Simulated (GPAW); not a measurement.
System: PbS, space group Cmcm (No. 63).

Input of the run:
```
import spglib
from ase import Atoms
from ase.eos import EquationOfState
from ase.io import Trajectory, read
from ase.units import GPa
from gpaw import GPAW, PW

atoms = read('PbS.cif')
cell, positions, numbers = spglib.find_primitive(
    (atoms.cell[:], atoms.get_scaled_positions(), atoms.numbers), symprec=1e-4)
atoms = Atoms(numbers, cell=cell, scaled_positions=positions, pbc=True)

traj = Trajectory('eos.traj', 'w')
volumes, energies = [], []
for x in [0.94, 0.96, 0.98, 1.0, 1.02, 1.04, 1.06]:
    a = atoms.copy()
    a.set_cell(atoms.cell * x**(1 / 3), scale_atoms=True)
    calc = GPAW(mode=PW(600),
                xc={'name': 'optB88-vdW', 'backend': 'libvdwxc'},
                kpts={'size': (4, 4, 4), 'gamma': True},
                occupations={'name': 'fermi-dirac', 'width': 0.05},
                nbands=33,
                convergence={'density': 1e-05, 'energy': 1e-05},
                maxiter=150,
                legacy_gpaw=True,
                txt=f'eos-{x:.2f}.txt')
    a.calc = calc
    energies.append(a.get_potential_energy(force_consistent=True))
    volumes.append(a.get_volume())
    calc.write(f'eos-{x:.2f}.gpw')
    traj.write(a)
    print(f'{x:.2f} {volumes[-1]:10.4f} A^3 {energies[-1]:14.6f} eV', flush=True)

v0, e0, B = EquationOfState(volumes, energies, eos='birchmurnaghan').fit()
print(f'V0 = {v0:.4f} A^3, E0 = {e0:.6f} eV, B0 = {B / GPa:.2f} GPa')
```

Command:
```bash
OMP_NUM_THREADS=1 python run.py
```

Calculation (GPAW 26.7.0): PAW DFT in plane waves, on a grid or in atomic orbitals, no spin polarisation; energies at scaled volumes of the given cell, shape and fractions fixed, counted from the fit's minimum, third-order Birch-Murnaghan fit. Level: optB88-vdW.

k mesh 4×4×4; occupations Fermi–Dirac; smearing width 0.05 eV; potentials GPAW PAW data sets (gpaw data 1.2.1); wave cutoff 600 eV; program settings basis pw.

Describe the result: the energy against volume. The volume takes the values 25.06, 25.60, 26.13, 26.66, 27.20, 27.73, 28.26 Å³/atom.

A third-order Birch–Murnaghan fit gives V0 = 27.05 Å³/atom, B0 = 53.9 GPa and B′ = 4.3. The energy is 28.06 meV/atom at volume 25.06 Å³/atom and 8.49 meV/atom at 28.26 Å³/atom; the lowest computed point is at volume 27.20 Å³/atom (0.10 meV/atom), and no other minimum shows.

```json
{"volume (Å³/atom)": "25.06", "energy (meV/atom)": "28.06"}
{"volume (Å³/atom)": "25.60", "energy (meV/atom)": "14.47"}
{"volume (Å³/atom)": "26.13", "energy (meV/atom)": "5.56"}
{"volume (Å³/atom)": "26.66", "energy (meV/atom)": "0.96"}
{"volume (Å³/atom)": "27.20", "energy (meV/atom)": "0.10"}
{"volume (Å³/atom)": "27.73", "energy (meV/atom)": "2.80"}
{"volume (Å³/atom)": "28.26", "energy (meV/atom)": "8.49"}
```

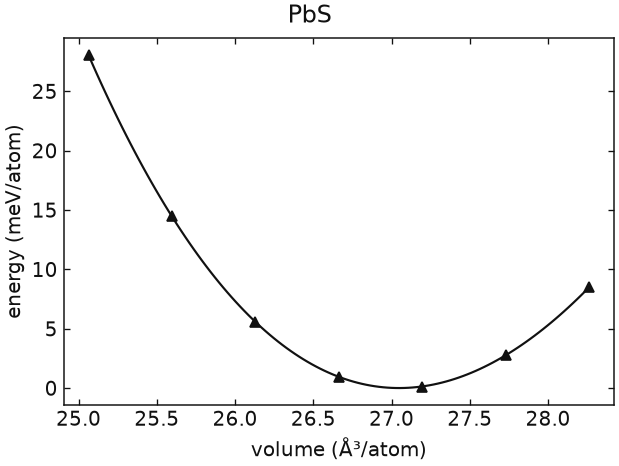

Keep in mind: coarse k mesh; spin-orbit coupling left out, heavy elements; shape and atomic fractions are frozen while scaling, which makes layered, chain and framework solids too stiff.

Cost: the optB88-vdW equation of state behind this (4 atoms in its input) took 8.2 min on one thread of Arm Neoverse V1. The host was shared with other jobs, which can slow a run.
